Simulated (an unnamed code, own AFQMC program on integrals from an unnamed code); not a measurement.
# ZrF (quartet): AFQMC on the coupled-cluster ladder at distance Zr1–F2 = 1.497 Å, def2-SVP

How near does AFQMC come to the top of the ladder for ZrF (quartet)?

Method: def2-SVP, frozen cores; program: unnamed code, Gaussian basis, and an in-house AFQMC program on its integrals; all values are calculated.

To be run: PBE (unrestricted); r2SCAN (unrestricted); PBE0 (unrestricted); B3LYP (unrestricted); wB97M-V (unrestricted); B2PLYP (unrestricted); CCSD(T) on UHF; CCSDT(Q) on UHF; Phaseless AFQMC, CISD trial on UHF.

### 1 The system

The geometry derives from a PBE0/def2-TZVP stationary point (not a proven minimum). One bond is set to the value named and the two fragments are kept rigid. No spin-orbit coupling is included. Elements past krypton take def2 core potentials.

2 atoms, charge 0, spin multiplicity 4.

Atoms are counted from 1 here; the program's logs count them from 0.

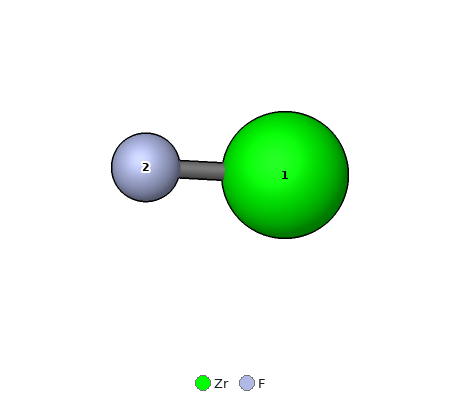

The structure; zirconium green, fluorine light blue; atoms are numbered from 1 in the order of the file.

### 2 PBE (unrestricted)

Contents of in.yaml:

```yaml
crystal:
  periodic: [false, false, false]
  atoms:
    - {symbol: Zr, position_ang: [0.000000, 0.000000, 0.000000]}
    - {symbol: F, position_ang: [0.000000, 0.000000, 1.497000]}
basis:
  gaussian: {orbitals: def2-SVP}
magnetization: {spin_polarized: true, initial_magnetization: 3}
hamiltonian: {xc: {name: PBE}}
output: {orbitals: {seedname: orbitals}}
```

Run with:

```bash
$ dft run in.yaml --threads 1 --pin off --events-out ev --progress --plain --max-ram 1382MiB
```

What it wrote:

```text
Functional definition: PBE
  name "PBE"
  cite "Perdew, Burke & Ernzerhof, Phys. Rev. Lett. 77, 3865 (1996) doi:10.1103/PhysRevLett.77.3865"
  parent pbe
  parameter kappa = 0.804
  parameter beta = 0.06672455060314922
  exchange = pbe_x(kappa = kappa, mu = beta*pi^2/3)
  correlation = pbe_c(beta = beta)
426 factors; their error is unknown
mean field evaluation 1: about -3984.9809 eV, gradient 2.4e1 eV
mean field evaluation 2: about -3974.0615 eV, gradient 4.4e1 eV
mean field evaluation 4: about -3987.4666 eV, gradient 3.3e0 eV
mean field evaluation 8: about -3987.4848 eV, gradient 7.0e-2 eV
mean field evaluation 16: about -3986.0605 eV, gradient 6.6e0 eV
mean field evaluation 32: about -3986.4825 eV, gradient 1.5e-4 eV
mean field evaluation 64: about -3986.0344 eV, gradient 2.9e0 eV
mean field -3987.48477983 eV, -146.5373628443 hartree, gradient 1.2e-5 eV, S^2 3.752286; 6 other end points of the search recorded, 0 dependent functions left out
reference -3987.48482090 eV, -146.5373643539 hartree; 12, 9 occupied and 33, 36 virtual orbitals, 426 factors
Total energy: -3987.48482090 eV, -146.5373643539 hartree
```

Wall time 4.2 s (1 thread of Intel Xeon 6975P-C (Granite Rapids), shared host).

From the report: ⟨S²⟩ of the determinant 3.752 (pure quartet: 3.75).

### 3 r2SCAN (unrestricted)

Changes to in.yaml since step 2:

```diff
@@ -8,3 +8,2 @@
 magnetization: {spin_polarized: true, initial_magnetization: 3}
-hamiltonian: {xc: {name: PBE}}
-output: {orbitals: {seedname: orbitals}}
+hamiltonian: {xc: {name: r2SCAN}}
```

Same command.

What it wrote:

```text
Functional definition: r2SCAN
  name "r2SCAN"
  cite "Furness, Kaplan, Ning, Perdew & Sun, J. Phys. Chem. Lett. 11, 8208 (2020) doi:10.1021/acs.jpclett.0c02405"
  cite "Furness, Kaplan, Ning, Perdew & Sun, J. Phys. Chem. Lett. 11, 9248 (2020) doi:10.1021/acs.jpclett.0c03077"
  parent r2scan
  parameter k0 = 0.174
  parameter k1 = 0.065
  parameter a1 = 4.9479
  exchange = r2scan_x(k0 = k0, k1 = k1, a1 = a1)
  correlation = r2scan_c
426 factors; their error is unknown
mean field evaluation 1: about -3986.9579 eV, gradient 2.2e1 eV
mean field evaluation 2: about -3985.7807 eV, gradient 3.2e1 eV
mean field evaluation 4: about -3989.1157 eV, gradient 1.1e0 eV
mean field evaluation 8: about -3989.1247 eV, gradient 2.1e-2 eV
mean field evaluation 16: about -3989.1098 eV, gradient 1.9e-5 eV
mean field evaluation 32: about -3988.2299 eV, gradient 1.1e-2 eV
mean field evaluation 64: about -3988.2199 eV, gradient 6.6e-1 eV
mean field -3989.10984056 eV, -146.5970827248 hartree, gradient 5.6e-6 eV, S^2 3.753963; 10 other end points of the search recorded, 0 dependent functions left out
reference -3989.10987115 eV, -146.5970838491 hartree; 12, 9 occupied and 33, 36 virtual orbitals, 426 factors
Total energy: -3989.10987115 eV, -146.5970838491 hartree
```

It took 10 s on 1 thread of Intel Xeon 6975P-C (Granite Rapids), shared host.

From the report: ⟨S²⟩ of the determinant 3.754 (pure quartet: 3.75).

### 4 PBE0 (unrestricted)

Changes to in.yaml since step 3:

```diff
@@ -8,2 +8,3 @@
 magnetization: {spin_polarized: true, initial_magnetization: 3}
-hamiltonian: {xc: {name: r2SCAN}}
+hamiltonian: {xc: {name: PBE0}}
+output: {orbitals: {seedname: orbitals}}
```

The command is unchanged.

What it wrote:

```text
Functional definition: PBE0
  name "PBE0"
  cite "Adamo & Barone, J. Chem. Phys. 110, 6158 (1999) doi:10.1063/1.478522"
  cite "Perdew, Burke & Ernzerhof, Phys. Rev. Lett. 77, 3865 (1996) doi:10.1103/PhysRevLett.77.3865"
  parent pbe
  parameter a = 0.25
  parameter kappa = 0.804
  parameter beta = 0.06672455060314922
  exchange = (1 - a)*pbe_x(kappa = kappa, mu = beta*pi^2/3) + a*exact_x
  correlation = pbe_c(beta = beta)
456 factors; integrals over basis functions are off by at most 8.2e-4 eV
mean field evaluation 1: about -3984.9138 eV, gradient 2.1e1 eV
mean field evaluation 2: about -3984.4304 eV, gradient 2.8e1 eV
mean field evaluation 4: about -3986.7642 eV, gradient 1.0e0 eV
mean field evaluation 8: about -3986.8173 eV, gradient 9.6e-3 eV
mean field evaluation 16: about -3986.8173 eV, gradient 9.1e-6 eV
mean field -3986.81728990 eV, -146.5128330419 hartree, gradient 9.0e-6 eV, S^2 3.752690; 2 other end points of the search recorded, 0 dependent functions left out
reference -3986.81732131 eV, -146.5128341964 hartree; 12, 9 occupied and 33, 36 virtual orbitals, 456 factors
Total energy: -3986.81732131 eV, -146.5128341964 hartree
```

Wall time 1.4 s (1 thread of Intel Xeon 6975P-C (Granite Rapids), shared host).

From the report: ⟨S²⟩ of the determinant 3.753 (pure quartet: 3.75).

### 5 B3LYP (unrestricted)

Changes to in.yaml since step 4:

```diff
@@ -8,3 +8,2 @@
 magnetization: {spin_polarized: true, initial_magnetization: 3}
-hamiltonian: {xc: {name: PBE0}}
-output: {orbitals: {seedname: orbitals}}
+hamiltonian: {xc: {name: B3LYP}}
```

Launched as before.

What it wrote:

```text
Functional definition: B3LYP
  name "B3LYP"
  cite "Stephens, Devlin, Chabalowski & Frisch, J. Phys. Chem. 98, 11623 (1994) doi:10.1021/j100096a001"
  cite "Becke, Phys. Rev. A 38, 3098 (1988) doi:10.1103/PhysRevA.38.3098"
  cite "Lee, Yang & Parr, Phys. Rev. B 37, 785 (1988) doi:10.1103/PhysRevB.37.785"
  cite "Vosko, Wilk & Nusair, Can. J. Phys. 58, 1200 (1980) doi:10.1139/p80-159"
  parameter a0 = 0.2
  parameter ax = 0.72
  parameter ac = 0.81
  exchange = (1 - a0 - ax)*slater_x + ax*b88_x + a0*exact_x
  correlation = (1 - ac)*vwn_rpa_c + ac*lyp_c
456 factors; integrals over basis functions are off by at most 8.2e-4 eV
mean field evaluation 1: about -3987.7388 eV, gradient 2.3e1 eV
mean field evaluation 2: about -3986.4349 eV, gradient 3.4e1 eV
mean field evaluation 4: about -3989.8822 eV, gradient 1.0e0 eV
mean field evaluation 8: about -3989.9247 eV, gradient 1.3e-2 eV
mean field evaluation 16: about -3989.9247 eV, gradient 4.9e-5 eV
mean field -3989.92472802 eV, -146.6270292865 hartree, gradient 9.2e-6 eV, S^2 3.751567; 2 other end points of the search recorded, 0 dependent functions left out
reference -3989.92490800 eV, -146.6270359007 hartree; 12, 9 occupied and 33, 36 virtual orbitals, 456 factors
Total energy: -3989.92490800 eV, -146.6270359007 hartree
```

Run time: 1.5 s. Hardware: 1 thread of Intel Xeon 6975P-C (Granite Rapids), shared host.

From the report: ⟨S²⟩ of the determinant 3.752 (pure quartet: 3.75).

### 6 wB97M-V (unrestricted)

Changes to in.yaml since step 5:

```diff
@@ -8,2 +8,3 @@
 magnetization: {spin_polarized: true, initial_magnetization: 3}
-hamiltonian: {xc: {name: B3LYP}}
+hamiltonian: {xc: {name: wB97M-V}}
+output: {orbitals: {seedname: orbitals}}
```

The command is unchanged.

What it wrote:

```text
Functional definition: wB97M-V
  name "wB97M-V"
  cite "Mardirossian & Head-Gordon, J. Chem. Phys. 144, 214110 (2016) doi:10.1063/1.4952647"
  cite "Becke, J. Chem. Phys. 107, 8554 (1997) doi:10.1063/1.475007"
  cite "Vydrov & Van Voorhis, J. Chem. Phys. 133, 244103 (2010) doi:10.1063/1.3521275"
  # Of w^i u^j: cxij and so on, Table III.
  parameter omega = 0.3/bohr
  parameter cx = 0.15
  parameter cx01 = 1.007
  parameter cx10 = 0.259
  parameter css00 = 0.443
  parameter css04 = -1.437
  parameter css10 = -4.535
  parameter css20 = -3.390
  parameter css43 = 4.278
  parameter cos00 = 1.000
  parameter cos10 = 1.358
  parameter cos20 = 2.924
  parameter cos21 = -8.812
  parameter cos60 = -1.390
  parameter cos61 = 9.142
  parameter b = 6.0
  parameter c = 0.01
  gx(w, u) = 1 - cx + cx01*u + cx10*w
  gss(w, u) = css00 + css04*u^4 + css10*w + css20*w^2 + css43*w^4*u^3
  gos(w, u) = cos00 + cos10*w + (cos20 + cos21*u)*w^2 + (cos60 + cos61*u)*w^6
  exchange = spin_sum(e_x_unif_sr(omega)*gx(b97_w, b97_u_x)) + cx*exact_x_sr(omega) + exact_x_lr(omega)
  correlation = spin_sum(e_c_pw_mod_same_spin*gss(b97_w, b97_u_same))
      + integral(e_c_pw_mod_opposite_spin*gos(b97_w_opposite, b97_u_opposite)) + vv10(b, c)
456 factors; integrals over basis functions are off by at most 8.2e-4 eV
110 factors; integrals over basis functions are off by at most 7.0e-5 eV
mean field evaluation 1: about -3984.7699 eV, gradient 2.0e1 eV
mean field evaluation 2: about -3984.9822 eV, gradient 2.2e1 eV
mean field evaluation 4: about -3986.3850 eV, gradient 8.5e-1 eV
mean field evaluation 8: about -3986.4197 eV, gradient 2.3e-2 eV
mean field evaluation 16: about -3986.4197 eV, gradient 1.8e-4 eV
mean field evaluation 32: about -3986.3144 eV, gradient 1.4e0 eV
mean field -3986.41971855 eV, -146.4982225643 hartree, gradient 1.4e-5 eV, S^2 3.752232; 2 other end points of the search recorded, 0 dependent functions left out
reference -3986.41976044 eV, -146.4982241037 hartree; 12, 9 occupied and 33, 36 virtual orbitals, 456 factors
Total energy: -3986.41976044 eV, -146.4982241037 hartree
```

Wall time 6.5 s (1 thread of Intel Xeon 6975P-C (Granite Rapids), shared host); peak memory 0.27 GiB.

From the report: ⟨S²⟩ of the determinant 3.752 (pure quartet: 3.75).

### 7 B2PLYP (unrestricted)

Changes to in.yaml since step 6:

```diff
@@ -8,3 +8,3 @@
 magnetization: {spin_polarized: true, initial_magnetization: 3}
-hamiltonian: {xc: {name: wB97M-V}}
-output: {orbitals: {seedname: orbitals}}
+hamiltonian: {xc: {name: B2PLYP}}
+correlation: {electrons: outside_noble_gas}
```

Launched as before.

What it wrote:

```text
Functional definition: B2PLYP
  name "B2PLYP"
  cite "Grimme, J. Chem. Phys. 124, 034108 (2006) doi:10.1063/1.2148954"
  cite "Becke, Phys. Rev. A 38, 3098 (1988) doi:10.1103/PhysRevA.38.3098"
  cite "Lee, Yang & Parr, Phys. Rev. B 37, 785 (1988) doi:10.1103/PhysRevB.37.785"
  parameter a = 0.53
  parameter c = 0.27
  exchange = (1 - a)*b88_x + a*exact_x
  correlation = (1 - c)*lyp_c + c*(mp2_os + mp2_ss)
456 factors; integrals over basis functions are off by at most 8.2e-4 eV
mean field evaluation 1: about -3979.2417 eV, gradient 2.0e1 eV
mean field evaluation 2: about -3979.2825 eV, gradient 1.9e1 eV
mean field evaluation 4: about -3980.7674 eV, gradient 3.2e0 eV
mean field evaluation 8: about -3980.8421 eV, gradient 8.4e-2 eV
mean field evaluation 16: about -3980.8422 eV, gradient 4.1e-5 eV
mean field evaluation 32: about -3980.8265 eV, gradient 3.5e-1 eV
mean field -3980.84218887 eV, -146.2932521291 hartree, gradient 4.2e-6 eV, S^2 3.752582; 6 other end points of the search recorded, 0 dependent functions left out
5 core orbitals not correlated: weight in the atoms' cores, before any rotation towards them, 0.578 or more for the frozen orbitals, at most 0.380 for the correlated occupied ones
reference -3980.84230186 eV, -146.2932562816 hartree; 7, 4 occupied and 33, 36 virtual orbitals, 456 factors
second order -7.93449685 eV of doubles, -0.00000000 eV of singles
Total energy: -3982.98461601 eV, -146.3719848744 hartree
```

Wall time 3.4 s (1 thread of Intel Xeon 6975P-C (Granite Rapids), shared host).

From the report: ⟨S²⟩ of the determinant 3.753 (pure quartet: 3.75).

### 8 CCSD(T) on UHF

Changes to in.yaml since step 7:

```diff
@@ -8,3 +8,2 @@
 magnetization: {spin_polarized: true, initial_magnetization: 3}
-hamiltonian: {xc: {name: B2PLYP}}
-correlation: {electrons: outside_noble_gas}
+correlation: {method: ccsd_t, electrons: outside_noble_gas, hamiltonian_folder: ham}
```

Launched as before.

What it wrote:

```text
Functional definition: HF
  name "HF"
  cite "Fock, Z. Phys. 61, 126 (1930) doi:10.1007/BF01340294"
  parent pbe
  exchange = exact_x
  correlation = 0
456 factors; integrals over basis functions are off by at most 8.2e-4 eV
mean field evaluation 1: about -3963.6116 eV, gradient 1.6e1 eV
mean field evaluation 2: about -3963.6831 eV, gradient 1.6e1 eV
mean field evaluation 4: about -3965.0038 eV, gradient 3.1e0 eV
mean field evaluation 8: about -3965.1466 eV, gradient 9.9e-2 eV
mean field evaluation 16: about -3964.2174 eV, gradient 4.6e0 eV
mean field evaluation 32: about -3964.8671 eV, gradient 1.3e0 eV
mean field evaluation 64: about -3963.7816 eV, gradient 9.0e-1 eV
mean field evaluation 96: about -3964.5920 eV, gradient 2.9e-2 eV
mean field evaluation 128: about -3963.8828 eV, gradient 8.5e-1 eV
mean field evaluation 160: about -3965.1466 eV, gradient 6.2e-2 eV
mean field evaluation 192: about -3964.5890 eV, gradient 5.3e-4 eV
mean field evaluation 224: about -3961.8006 eV, gradient 9.4e0 eV
mean field evaluation 256: about -3963.7783 eV, gradient 5.3e-1 eV
mean field evaluation 288: about -3962.7130 eV, gradient 4.8e-3 eV
mean field evaluation 320: about -3962.6762 eV, gradient 3.8e0 eV
mean field evaluation 352: about -3962.9130 eV, gradient 3.4e-2 eV
mean field evaluation 384: about -3961.5361 eV, gradient 2.6e-3 eV
mean field evaluation 416: about -3962.3529 eV, gradient 1.7e-2 eV
mean field evaluation 448: about -3961.7944 eV, gradient 5.7e-1 eV
mean field evaluation 480: about -3964.4272 eV, gradient 3.2e0 eV
mean field evaluation 512: about -3964.5921 eV, gradient 3.9e-3 eV
mean field evaluation 544: about -3964.5888 eV, gradient 3.3e-2 eV
mean field evaluation 576: about -3963.7931 eV, gradient 4.4e-2 eV
mean field evaluation 608: about -3963.3899 eV, gradient 2.9e0 eV
mean field evaluation 640: about -3962.9126 eV, gradient 2.1e-1 eV
mean field evaluation 672: about -3961.4937 eV, gradient 3.9e0 eV
mean field evaluation 704: about -3962.3530 eV, gradient 9.9e-4 eV
mean field evaluation 736: about -3961.6266 eV, gradient 1.7e-2 eV
mean field evaluation 768: about -3961.7564 eV, gradient 6.2e-2 eV
mean field evaluation 800: about -3961.4934 eV, gradient 1.0e1 eV
mean field evaluation 832: about -3964.5797 eV, gradient 4.4e-1 eV
mean field evaluation 864: about -3964.5890 eV, gradient 2.8e-4 eV
mean field evaluation 896: about -3963.7932 eV, gradient 2.0e-2 eV
mean field evaluation 928: about -3963.6706 eV, gradient 2.7e0 eV
mean field evaluation 960: about -3962.7130 eV, gradient 8.4e-4 eV
mean field evaluation 992: about -3962.9766 eV, gradient 6.6e-1 eV
mean field evaluation 1024: about -3962.5714 eV, gradient 1.2e-3 eV
mean field evaluation 1056: about -3962.6960 eV, gradient 2.8e-1 eV
mean field evaluation 1088: about -3961.5361 eV, gradient 8.2e-2 eV
mean field evaluation 1120: about -3961.6267 eV, gradient 2.0e-3 eV
mean field evaluation 1152: about -3964.0045 eV, gradient 4.8e0 eV
mean field evaluation 1184: about -3965.1469 eV, gradient 6.5e-4 eV
mean field evaluation 1216: about -3964.5921 eV, gradient 1.4e-3 eV
mean field evaluation 1248: about -3963.7932 eV, gradient 6.2e-3 eV
mean field evaluation 1280: about -3962.4674 eV, gradient 2.4e0 eV
mean field evaluation 1312: about -3962.4826 eV, gradient 1.0e1 eV
mean field evaluation 1344: about -3962.5599 eV, gradient 3.5e-1 eV
mean field evaluation 1376: about -3962.9130 eV, gradient 3.4e-4 eV
mean field evaluation 1408: about -3962.7025 eV, gradient 1.4e-1 eV
mean field evaluation 1440: about -3964.0438 eV, gradient 4.3e0 eV
mean field evaluation 1472: about -3961.4703 eV, gradient 5.8e-1 eV
mean field -3965.14688506 eV, -145.7164603528 hartree, gradient 9.8e-6 eV, S^2 3.756025; 26 other end points of the search recorded, 0 dependent functions left out
determinant -3965.14688506 eV, -145.7164603528 hartree, with singles and doubles -3971.70451483 eV, -145.9574488019 hartree
determinant -3964.59209012 eV, -145.6960720148 hartree, with singles and doubles -3970.96530710 eV, -145.9302834189 hartree
determinant -3964.58895419 eV, -145.6959567715 hartree, with singles and doubles -3970.96611705 eV, -145.9303131842 hartree
determinant -3963.79321025 eV, -145.6667137211 hartree, with singles and doubles -3970.11734240 eV, -145.8991212909 hartree
determinant -3962.91303748 eV, -145.6343679683 hartree, with singles and doubles -3969.40921098 eV, -145.8730979415 hartree
determinant -3962.71298181 eV, -145.6270160583 hartree, with singles and doubles -3969.15490590 eV, -145.8637524021 hartree
determinant -3962.71240684 eV, -145.6269949286 hartree, with singles and doubles -3969.16581530 eV, -145.8641533152 hartree
determinant -3962.57144699 eV, -145.6218147493 hartree, with singles and doubles -3969.12093323 eV, -145.8625039292 hartree
determinant -3962.56216118 eV, -145.6214735023 hartree, with singles and doubles -3969.12042576 eV, -145.8624852803 hartree
determinant -3962.35295366 eV, -145.6137852676 hartree, with singles and doubles -3968.81327988 eV, -145.8511978773 hartree
determinant -3961.75969659 eV, -145.5919834725 hartree, with singles and doubles -3968.26533069 eV, -145.8310611160 hartree
determinant -3961.75661051 eV, -145.5918700611 hartree, with singles and doubles -3968.29806987 eV, -145.8322642588 hartree
5 core orbitals not correlated: weight in the atoms' cores, before any rotation towards them, 0.509 or more for the frozen orbitals, at most 0.444 for the correlated occupied ones
reference -3965.14688506 eV, -145.7164603528 hartree; 7, 4 occupied and 33, 36 virtual orbitals, 456 factors
second order -6.48416425 eV of doubles, -0.00000000 eV of singles
cycle   1  -6.55949104 eV  change   -1.9e-3 eV  update   2.5e-3
cycle   2  -6.55979925 eV  change   -3.1e-4 eV  update   1.9e-3
cycle   3  -6.56093835 eV  change   -1.1e-3 eV  update   1.3e-3
cycle   4  -6.56108667 eV  change   -1.5e-4 eV  update   4.0e-4
cycle   5  -6.56156701 eV  change   -4.8e-4 eV  update   1.2e-4
cycle   6  -6.56168325 eV  change   -1.2e-4 eV  update   4.4e-5
cycle   7  -6.56169237 eV  change   -9.1e-6 eV  update   1.5e-5
cycle   8  -6.56168392 eV  change    8.4e-6 eV  update   5.8e-6
perturbative correction -0.15530099 eV, -0.0057072061 hartree
Total energy: -3971.86386997 eV, -145.9633049954 hartree
```

It took 9.5 s on 1 thread of Intel Xeon 6975P-C (Granite Rapids), shared host.

From the report: ⟨S²⟩ of the determinant 3.756 (pure quartet: 3.75); correlation -6.7170 eV; T1 0.018; largest double amplitude 0.06.

This run also writes the integrals to the folder ham.

(Part 1 of 2 ends here.)
